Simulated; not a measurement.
# GaN (F-43m): N_i (4-fold void), q = 0

One charge state (0) of a self-interstitial in GaN (F-43m), run in a cell of 54 host atoms with 1 N put in.

Program: an electronic-structure code. Level of theory: plane-wave PAW DFT, r2SCAN and HSE06; relaxation and single points of a defect supercell. Results are calculated unless marked as measured.

## Step 1: The structure

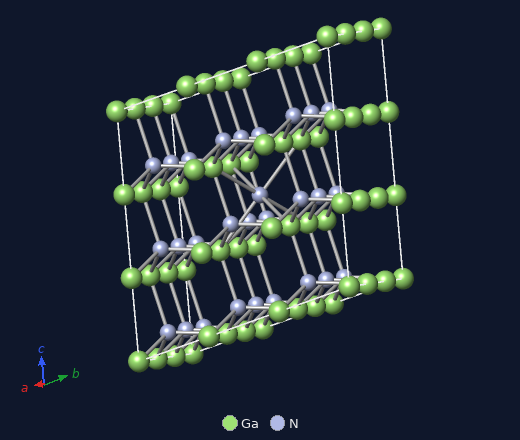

The starting structure, seen slightly off an axis (gallium green, nitrogen light blue). Bonds to atoms that aren't drawn are left out. Some periodic images of atoms are drawn too.

The cell holds 55 atoms: 27 Ga and 28 N. Cell: a = 9.542 Å, b = 9.542 Å, c = 9.542 Å, α = 60.0°, β = 60.0°, γ = 60.0°. It derives from GaN (space group F-43m). Nearest the centre at fractional (0.167, 0.833, 0.833): N55 at 0.00 Å, N14 at 1.95 Å, N6 at 1.95 Å, N36 at 1.95 Å, N18 at 1.95 Å, Ga35 at 2.25 Å, Ga23 at 2.25 Å, Ga13 at 2.25 Å.

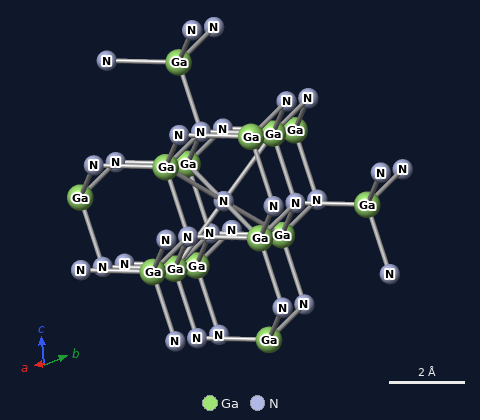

The atoms within 5 Å of the centre.

As a file:

```xyz
55
Lattice="0.0000 6.7473 6.7473 6.7473 0.0000 6.7473 6.7473 6.7473 0.0000" Properties=species:S:1:pos:R:3 pbc="T T T"
Ga    0.0000    0.0000    0.0000
N     1.1245    1.1245    1.1245
Ga    2.2491    2.2491    0.0000
N     3.3736    3.3736    1.1245
Ga    4.4982    4.4982    0.0000
N     5.6227    5.6227    1.1245
Ga    2.2491    0.0000    2.2491
N     3.3736    1.1245    3.3736
Ga    4.4981    2.2491    2.2491
N     5.6228    3.3736    3.3736
Ga    6.7473    4.4982    2.2491
N     7.8719    5.6227    3.3736
Ga    4.4982    0.0000    4.4982
N     5.6227    1.1245    5.6227
Ga    6.7473    2.2491    4.4982
N     7.8719    3.3736    5.6227
Ga    8.9964    4.4982    4.4982
N    10.1209    5.6227    5.6227
Ga    0.0000    2.2491    2.2491
N     1.1245    3.3736    3.3736
Ga    2.2491    4.4981    2.2491
N     3.3736    5.6228    3.3736
Ga    4.4982    6.7473    2.2491
N     5.6227    7.8719    3.3736
Ga    2.2491    2.2491    4.4981
N     3.3736    3.3736    5.6228
Ga    4.4981    4.4981    4.4981
N     5.6228    5.6228    5.6228
Ga    6.7473    6.7473    4.4981
N     7.8719    7.8719    5.6228
Ga    4.4982    2.2491    6.7473
N     5.6227    3.3736    7.8719
Ga    6.7473    4.4981    6.7473
N     7.8719    5.6228    7.8719
Ga    8.9964    6.7473    6.7473
N    10.1209    7.8719    7.8719
Ga    0.0000    4.4982    4.4982
N     1.1245    5.6227    5.6227
Ga    2.2491    6.7473    4.4982
N     3.3736    7.8719    5.6227
Ga    4.4982    8.9964    4.4982
N     5.6227   10.1209    5.6227
Ga    2.2491    4.4982    6.7473
N     3.3736    5.6227    7.8719
Ga    4.4981    6.7473    6.7473
N     5.6228    7.8719    7.8719
Ga    6.7473    8.9964    6.7473
N     7.8719   10.1209    7.8719
Ga    4.4982    4.4982    8.9964
N     5.6227    5.6227   10.1209
Ga    6.7473    6.7473    8.9964
N     7.8719    7.8719   10.1209
Ga    8.9964    8.9964    8.9964
N    10.1209   10.1209   10.1209
N    11.2454    6.7473    6.7473
```

Screening for the image-charge correction: ε∞ = 6.00, ε0 = 10.56, computed on the host (DFPT, PBEsol).

The cell's shortest repeat is 9.5 Å.

The total moment is held at 1 μB.

## Step 2: Geometry, r2SCAN

Each atom starts 0.05 Å or so off its site in a random direction: a symmetric start keeps its symmetry, and would miss off-centre moves and Jahn–Teller distortions. Forces are taken on a 2×2×2 shifted mesh. The electron count is odd, so at least one spin is unpaired; this run locks the moment at 1 μB.

q0_M1.relax/input.yaml reads:

```yaml
crystal:
  lattice:
    - [0.0, 2.24909695, 2.24909695]
    - [2.24909695, 0.0, 2.24909695]
    - [2.24909695, 2.24909695, 0.0]
  atoms:
    - { symbol: Ga, position: [0.0, 0.0, 0.0] }
    - { symbol: "N", position: [0.25, 0.25, 0.25] }
  supercell: [3, 3, 3]
  defects:
    - { interstitial: { symbol: "N", position: [0.166667, 0.833333, 0.833333] } }
basis:
  ecutwfc: 500
  xc_grid: 2
hamiltonian:
  xc: r2scan
  pseudopotentials: { kind: paw, paw: { folder: soft_1 } }
kpoints:
  mp_grid: { grid: [2, 2, 2], shift: [0.5, 0.5, 0.5] }
magnetization:
  spin_polarized: true
  initial_magnetization: 1
  spin_locking: { lock_magnetization: hard }
scf:
  occupations: { method: fixed }
  max_iter: 60
output:
  forces: true
  charged_corrections:
    epsilon: 6.0
    static_epsilon: 10.56
    defect_position: [0.166667, 0.833333, 0.833333]
relax:
  f_tol: 0.02
  max_steps: 60
  random_displacement: { amplitude: 0.05, seed: 8181 }
checkpoint:
  write: "../q0_M1.relax.run"
  compress: false
  write_wavefunctions: true
  write_every: 100000
```

The run is started by

```sh
$ dft run input.yaml --threads 32 --pin off --max-ram 84787MiB --backend cuda --events-out ev --progress --plain --runs-dir out --max-vram 78GiB
```

Numbers of over 12 decimals in the logs are rounded to 6 here.

The log of the run:

```text
[... repeated set-up lines and file paths are left out, and long positions are rounded to six places ...]
Warning: This run holds its total moment fixed (magnetization.spin_locking.lock_magnetization: hard) and mixes its density by anderson or broyden (scf.mixing.algorithm, typed or taken by auto). [...]
Engine: dft, aarch64-unknown-linux-gnu
Pseudopotentials: kind: paw
Pseudopotential: Ga, paw, valence charge 13, recommended cutoff 500 eV (meta_gga), soft_1/Ga.paw
Pseudopotential: N, paw, valence charge 5, recommended cutoff 500 eV (meta_gga), soft_1/N.paw
Functional definition: r2SCAN
  parameter k0 = 0.174
  parameter k1 = 0.065
  parameter a1 = 4.9479
  exchange = r2scan_x(k0 = k0, k1 = k1, a1 = a1)
  correlation = r2scan_c
[...]
Crystal: 55 atoms, lattice volume = 614.353 Å³
Basis set: ecut = 500 eV, 15593 PW (Γ), exchange–correlation on 144×144×144 points (8 copies of the dense FFT grid, shifted against one another)
Bands: 301, of which v1, the nominal top of the filled ones, is band 246 counted from 1 (245 counted from 0)
Symmetry: 1 space group operations
k-points: 4 of 8 (time reversal used)
Non-local potential: Ga, projectors of the file, l = 0: 2, l = 1: 2, l = 2: 3, l = 3: 1
Non-local potential: N, projectors of the file, l = 0: 2, l = 1: 2, l = 2: 1
PAW form: soft (Blöchl's): semilocal exchange-correlation on the pseudo side does not see the compensation charge
PAW frozen core: Ga, regenerated for the run's functional (the file was generated under x = pbe(κ = 0.804, μ = 0.219515), c = pbe(β = 0.066725))
PAW frozen core: N, regenerated for the run's functional (the file was generated under x = pbe(κ = 0.804, μ = 0.219515), c = pbe(β = 0.066725))
PAW one-centre angular grid: Ga, 590 points (default); XC on 160 Gauss nodes
PAW one-centre angular grid: N, 302 points (default); XC on 160 Gauss nodes
Initial density: superposition of atomic densities (chi_scale 0.1, normalization cell, long waves kept (reshape's long-wave potential 0.21 eV rms))
Starting moments: Σ|m| = 1 μB on 55 of 55 sites
Initial wavefunctions: pseudopotential atomic-orbital guess
[...]
Functional: x = r2scan, c = r2scan; τ floored in thin density (d = 2e-4 eV/Å³)
SCF iter   1: F=—  HF=-113147.849483 eV  |Δ(HF+E_count)|=         —  Δρ=6.07e-2 (↑5.76e-2 ↓6.07e-2)  dr2=7.41e1  dr2_τ=1.98e0  dr2_m=2.14e-1  M=1.000 μB ∫|m|=1.042 μB  Hψ=6326
preconditioner: auto → Resta (q_TF=auto, 2.628 Å⁻¹)  ε∞=4.5  [insulator: Δε(μ)=0.037 eV  Ē_g=17.747 eV  n_scr=168 (ndim 8)  ℏωp=33.2 eV  f_vac=0.000  ε∞_Penn≈4.5]
spin=Collinear: Resta preconditioning applied to the charge; magnetization (m = ρ↑ − ρ↓) channel mixes plain (no charge-response kernel on spin).
SCF iter   2: F=—  HF=-113136.263906 eV  |Δ(HF+E_count)|=    1.16e1  Δρ=3.80e-2 (↑3.80e-2 ↓3.68e-2)  dr2=2.41e1  dr2_τ=1.52e-1  dr2_m=4.88e-2  M=1.000 μB ∫|m|=1.231 μB  Hψ=4621  κ⁻¹=1.0e0(r=1)
[...]
SCF iter  14: F=—  HF=-113134.534377 eV  |Δ(HF+E_count)|=   8.40e-3  Δρ=3.19e-4 (↑1.80e-4 ↓3.19e-4)  dr2=2.17e-4  dr2_τ=9.45e-6  dr2_m=2.80e-4  M=1.000 μB ∫|m|=2.147 μB  Hψ=7938
Mixer restart at iter 14: flushing history
[...]
Mixer restart at iter 24: flushing history
[...]
at 2 of the mixer's solves, the last at iteration 23, it left a direction of its history that read negative out of its fit and stepped the other way along it
SCF 1 converged in 41 iterations: F = -113134.569528 eV  dr2 = 8.51e-7
  greatest PAW one-centre occupation: 0.995 electrons in one spin orbital (limit 2), on the Ga atom at site 34 (counted from 0), in its partial waves of l = 2
relax step   1: F+E_penalty+E_count = -113134.56952799 eV  Δ(F+E_penalty+E_count) = +0.000e0 eV  max|allowed force component| = 3.212e0 eV/Å  Δτ_max = 0.0000 Å  (41 SCF iters, dr2 threshold 1.00e-5 eV, accepted)
[... the SCF cycles and remarks between the steps are left out from here to the last step ...]
relax step   3: F+E_penalty+E_count = -113138.03196251 eV  Δ(F+E_penalty+E_count) = -1.144e0 eV  max|allowed force component| = 2.776e0 eV/Å  Δτ_max = 0.2000 Å  (9 SCF iters, dr2 threshold 1.00e-4 eV, accepted)
relax step   6: F+E_penalty+E_count = -113140.69812551 eV  Δ(F+E_penalty+E_count) = -8.903e-1 eV  max|allowed force component| = 1.425e0 eV/Å  Δτ_max = 0.1949 Å  (8 SCF iters, dr2 threshold 1.00e-4 eV, accepted)
relax step   9: F+E_penalty+E_count = -113141.67019021 eV  Δ(F+E_penalty+E_count) = -3.839e-2 eV  max|allowed force component| = 2.899e-1 eV/Å  Δτ_max = 0.2000 Å  (8 SCF iters, dr2 threshold 2.36e-5 eV, accepted)
relax step  12: F+E_penalty+E_count = -113141.69895765 eV  Δ(F+E_penalty+E_count) = -2.068e-2 eV  max|allowed force component| = 3.819e-1 eV/Å  Δτ_max = 0.0510 Å  (12 SCF iters, accepted)
relax step  15: F+E_penalty+E_count = -113141.70247218 eV  Δ(F+E_penalty+E_count) = -5.709e-6 eV  max|allowed force component| = 6.702e-2 eV/Å  Δτ_max = 0.0000 Å  (10 SCF iters, accepted)
[...]
SCF 17 converged in 8 iterations: F = -113141.701250 eV  dr2 = 3.15e-7
[...]
relax step  18: F+E_penalty+E_count = -113141.70311990 eV  Δ(F+E_penalty+E_count) = -5.151e-4 eV  max|allowed force component| = 7.204e-3 eV/Å  Δτ_max = 0.0115 Å  (9 SCF iters, accepted)
[...]
NSCF: frozen V_eff on 4 k-points
the band table was solved once a step of the walk had ended and its energy, with any forces and stress, was formed, with the checks that follow a solve (10423 applications of the Hamiltonian). They found nothing against the state; [...]
[...]
iter 1 solved again at ethr=1.48e-11 eV; its pass at ethr=3.10e-3 eV (dr2=7.28e-8 eV) is discarded
SCF iter   1: F=—  HF=-113141.703120 eV  |Δ(HF+E_count)|=         —  Δρ=2.52e-6 (↑2.23e-6 ↓2.52e-6)  dr2=7.22e-8  dr2_τ=6.81e-10  dr2_m=6.97e-10  M=1.000 μB ∫|m|=1.146 μB  Hψ=8665
[...]
SCF iter   2: F=-113141.703120 eV  HF=-113141.703120 eV  |Δ(HF+E_count)|=   3.81e-8  Δρ=1.84e-6 (↑1.75e-6 ↓1.84e-6)  dr2=4.48e-8  dr2_τ=3.48e-10  dr2_m=4.20e-11  M=1.000 μB ∫|m|=1.146 μB  Hψ=5665
SCF 19 converged in 2 iterations: F = -113141.703120 eV  dr2 = 4.48e-8
[...]
NSCF: frozen V_eff on 4 k-points
the band table was solved once a step of the walk had ended and its energy, with any forces and stress, was formed, with the checks that follow a solve (7783 applications of the Hamiltonian). They found nothing against the state; [...]
SCF converged after 2 iterations
Stability not checked: this state was not tested for a lower state beside it, because the mixer in use, unlike msr1, does not test its closes by its own steps (another_mixer; see scf.mixing.algorithm and scf.lower_state_search)
Magnetization: 1.0000 μB (246.0000 up, 245.0000 down)
Absolute magnetization: 1.1500 μB (∫|ρ↑−ρ↓|, with the PAW one-centre terms)
Spin contamination: 0.0063 ħ² per cell (⟨S²⟩ above its minimum at these occupations)
Per-site moments (μB) at R_I (Å): [(-8.966158154528967e-5, 0.801315), (-0.000174179, 0.802087), (-7.315688287134527e-5, 0.800064), [... 6 left out ...]
Free energy (F): -113141.703120 eV
Harris-Foulkes:  -113141.703120 eV  (|F-HF|=3.75e-8)
Internal energy: -113141.703120 eV  (E = F + TS)
E sigma→0 (E₀):  -113141.703120 eV
Fermi energy:    11.200700 (↑ 10.987713, ↓ 11.200700) eV
--- Per-component energies (eV) ---
  E_band       = -344.139617
  E_kinetic    = 6641.758305
  E_local      = -38212.907294  (includes V_loc(G=0)·N_el)
  E_nonlocal   = -1394.483760
  E_hartree    = 24255.164766
  E_xc         = -3191.999589
  E_vxc        = -3871.129639  (∫ρ·V_xc dr)
  E_paw        = -57949.216022  (= ΣΔE_a)
  E_vpaw       = -12229.114310  (= ΣTr[D̂ρ^β])
  E_aug_tail   = 0.000535  (compensation charges beyond the density's cutoff)
  E_vtau       = 211.406922  (kinetic-family band-sum trace: ∫τ·v_τ [+ j·A + Jᵃ·Aᵃ] dr)
  E_ewald      = -43271.559482
  E_core_change = -18.460579  (= ΣΔE_core)
  E_smearing   = -0.000000  (= −TS)
  E_closure    = 0.000000  (closes the sum)
  Σ components = -113141.703120   (vs F -113141.703120, Δ=0.00e0)
--- Forces (eV/Å), atoms counted from 1 ---
  atom   1  Ga    -0.00177923    -0.00044436    -0.00011197
  atom   2  N     -0.00029868     0.00030808    -0.00002061
  [... 2 atoms left out ...]
  atom   5  Ga    -0.00597429    -0.00162361     0.00105130
  atom   6  N     -0.00328370     0.00266677    -0.00021793
  [... 49 more lines of this table ...]
  max |Σ_I F_I| component: 1.46e-3 eV/Å
--- Band table (eV; the first three rows and the last of 8) ---
  k-point 0 ↑: bands = ["-10.3535", "-7.1603", "-6.7168", "-6.5452", "-6.5347", "-6.4625", "-6.4160", "-6.4127", "-6.3847", "-6.3814", [... rest cut ...]
  k-point 1 ↑: bands = ["-10.3530", "-6.9848", "-6.8406", "-6.6853", "-6.6039", "-6.5498", "-6.4346", "-6.3618", "-6.3275", "-6.3007", [... rest cut ...]
--- Relaxed structure (18 steps of the walk, 15 accepted, 0 SCFs on fresh bases) ---
  F+E_penalty+E_count = -113141.70311990 eV   max|allowed force component| = 7.204e-3 eV/Å
  atoms:
    - { symbol: Ga, position: [0.000450, 0.004176, 0.004217] }
    - { symbol: N, position: [0.083386, 0.087651, 0.087690] }
    [... 2 atoms left out ...]
    - { symbol: Ga, position: [-0.007579, 0.021855, 0.670973] }
    - { symbol: N, position: [0.083997, 0.091953, 0.754956] }
  [... 49 more lines of this table ...]
```

The job ended after 31 s (1 × NVIDIA GB200 with 32 threads of Arm Neoverse V2, shared host; peak memory 3.6 GiB; 3 min of CPU time).

Step by step:

| step | energy less that of the first step (eV) | largest force component (eV/Å) |
| --- | --- | --- |
| 1 | 0.0000 | 3.2122 |
| 2 | -2.3180 | 1.8002 |
| 3 | -3.4624 | 2.7762 |
| 4 | -4.2684 | 2.0236 |
| 5 | -5.2383 | 2.0305 |
| 6 | -6.1286 | 1.4252 |
| 7 | -6.7905 | 0.8476 |
| 8 | -7.0623 | 0.3610 |
| 9 | -7.1007 | 0.2899 |
| 10 | -7.1088 | 0.2891 |
| 11 | -7.0224 | 0.6257 |
| 12 | -7.1294 | 0.3819 |
| 13 | -7.1329 | 0.0706 |
| 14 | -7.1328 | 0.0443 |
| 15 | -7.1329 | 0.0670 |
| 16 | -7.1331 | 0.0383 |
| 17 | -7.1317 | 0.0743 |
| 18 | -7.1336 | 0.0072 |

Relaxation steps 11, 14, 17 were tried and not accepted.

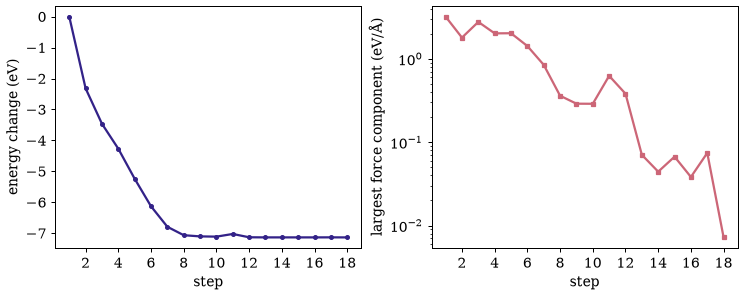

Energy and largest force along the relaxation.

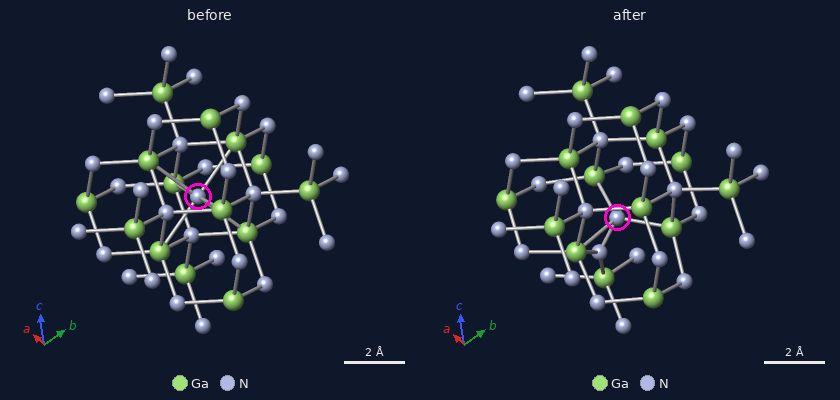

Before and after: the atoms that start within 5 Å of the centre. N55, which moves most, is ringed if it is among them.

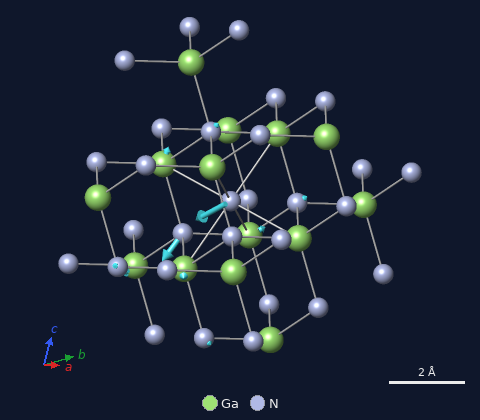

Displacements in the relaxation from the typed sites near the centre, scaled; the longest in the cell stands for 1.31 Å.

The atoms that moved most (Å, from the sites as typed, ahead of the random displacement):

| atom | dx | dy | dz | length |
| --- | --- | --- | --- | --- |
| N55 | -0.586 | -0.832 | -0.832 | 1.315 |
| N18 | -0.738 | -0.046 | -0.047 | 0.741 |
| Ga17 | -0.155 | -0.153 | -0.153 | 0.267 |
| Ga35 | -0.134 | 0.114 | 0.113 | 0.209 |
| Ga5 | 0.176 | -0.021 | 0.098 | 0.203 |
| Ga13 | 0.176 | 0.098 | -0.021 | 0.203 |
| N14 | 0.091 | 0.064 | 0.039 | 0.118 |
| N6 | 0.091 | 0.039 | 0.064 | 0.118 |

The largest force component ends at 0.0072 eV/Å, within the tolerance of 0.02 eV/Å. The energy fell by 7.13 eV, counted from the randomly displaced start.

Neighbours of N55 at the end:

| atom | distance (Å) |
| --- | --- |
| N18 | 1.363 |
| Ga5 | 1.875 |
| Ga13 | 1.875 |
| Ga35 | 2.239 |
| N6 | 2.719 |
| N14 | 2.720 |
| N36 | 2.866 |
| Ga17 | 2.870 |

Among the atoms that came to bonding distance: N18–N55 1.36 Å (from 1.95).

(Continued in part 2 of 2.)

[Logs are printed without paths, hosts, clocks, repeated set-up lines and the standing remarks that a program may print on its own settings, such as how far it seeks lower states.]

[Hosts, paths, dates, database ids (printed as entryN), source tags and the programs' standing remarks are cut or masked in the printed files.]

[A defect's name tells the site on which it was built; relaxed atoms can leave that site.]

[For some hosts the program warned that the k-mesh of the response run may be too coarse for force constants and the static dielectric constant; such warnings are not shown here.]
